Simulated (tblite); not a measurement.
**CH4S (methanethiol): GFN2-xTB**

We compute the response to a field of CH4S (methanethiol). Input form: a Python script.

The calculation is run with tblite 0.8.0.

17 further runs of the same task are left out: 17 set aside as unsound or not needed.

**Measured values to compare with.**

NIST CCCBDB quotes, for the gas: dipole moment 1.52 D; mean polarisability 35 bohr³.

The runs below are set against these values where they give the same quantity.

## 1. Starting point

CH4S: 6 atoms, total charge 0, spin state singlet. SMILES: `CS`. The shape is that of a PBE0-D4/def2-TZVP optimisation.

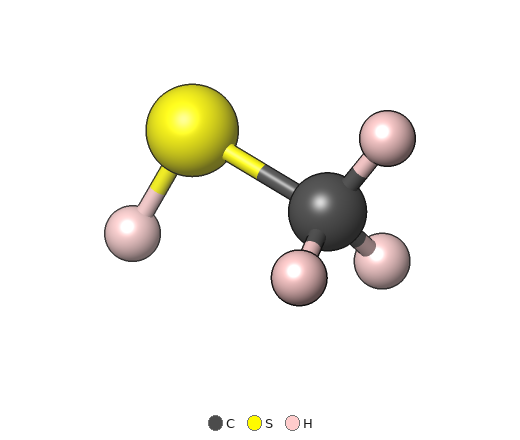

Viewed from a chosen angle; carbon dark grey, sulfur yellow, hydrogen pink.

## 2. The polarisability at GFN2-xTB

geom.xyz

```xyz
6
start geometry
C     -0.144730    -0.282510    -0.375110
S      0.565000     0.041950     1.253720
H     -1.183620     0.040360    -0.430010
H     -0.109440    -1.363350    -0.511920
H      0.439040     0.186520    -1.166170
H      0.433740     1.377050     1.229490
```

script.py

```python
import json
import numpy as np
from tblite.interface import Calculator
from tblite.library import ffi
from tblite.interface import symbols_to_numbers

symbols = list(map(str, np.loadtxt("geom.xyz", skiprows=2, usecols=0, dtype=str, ndmin=1)))
numbers = np.array(symbols_to_numbers(symbols))
positions = np.loadtxt("geom.xyz", skiprows=2, usecols=(1, 2, 3), ndmin=2) / 0.5291772

def dipole(field):
    tb = Calculator("GFN2-xTB", numbers, positions, charge=0, uhf=0)
    tb.set("verbosity", 0)
    tb.set("accuracy", 0.01)
    tb.add("electric-field", ffi.new("double[3]", list(field)))
    return tb.singlepoint()

F = 0.001  # field step, atomic units
sp = dipole([0.0, 0.0, 0.0])
alpha = np.array([(dipole(F * v).get('dipole') - dipole(-F * v).get('dipole')) / (2 * F) for v in np.eye(3)])
print(f"E = {sp.get('energy'):.8f} Eh")
print("polarizability tensor (bohr^3)")
for row in alpha:
    print("".join(f"{v:12.4f}" for v in row))
w = np.linalg.eigvalsh((alpha + alpha.T) / 2)
print("principal values", np.round(w, 3), " isotropic %.3f" % w.mean())
out = {k: np.asarray(sp.get(k)).tolist() for k in ("energy", "gradient", "charges", "dipole", "orbital-energies", "orbital-occupations")}
out.update(symbols=symbols, positions=(positions * 0.529177210903).tolist(), alpha=alpha.tolist())
json.dump(out, open("results.json", "w"))
```

Run with:

```bash
$ python script.py
```

What it wrote:

```text
E = -7.41153069 Eh
polarizability tensor (bohr^3)
     26.4822      0.6068      3.6368
      0.6068     32.4955      2.8482
      3.6369      2.8482     33.4690
principal values [24.887 30.671 36.889]  isotropic 30.816
```

It took 0.22 s on 1 thread of Intel Xeon Platinum 8259CL at 2.50GHz (Skylake/Cascade Lake), shared host.

## 3. What came out

At GFN2-xTB:

| quantity | value |
| --- | --- |
| total energy | -7.41153 Eh |
| dipole moment | 2.32 D |
| HOMO energy | -10.11 eV |
| LUMO energy | -5.50 eV |
| HOMO–LUMO gap | 4.62 eV |
| largest force on an atom | 0.537 eV/Å |
| mean static polarisability | 30.8 bohr³ |

The largest force is 0.54 eV/Å: the shape isn't a stationary point for this species at this level. Experiment gives 1.52 D for the dipole moment (NIST CCCBDB), so the computed value is 0.80 D (53 %) too high. The measured mean polarisability is 35.0 bohr³ (NIST CCCBDB); the computed value is 4.2 bohr³ (12 %) too low.
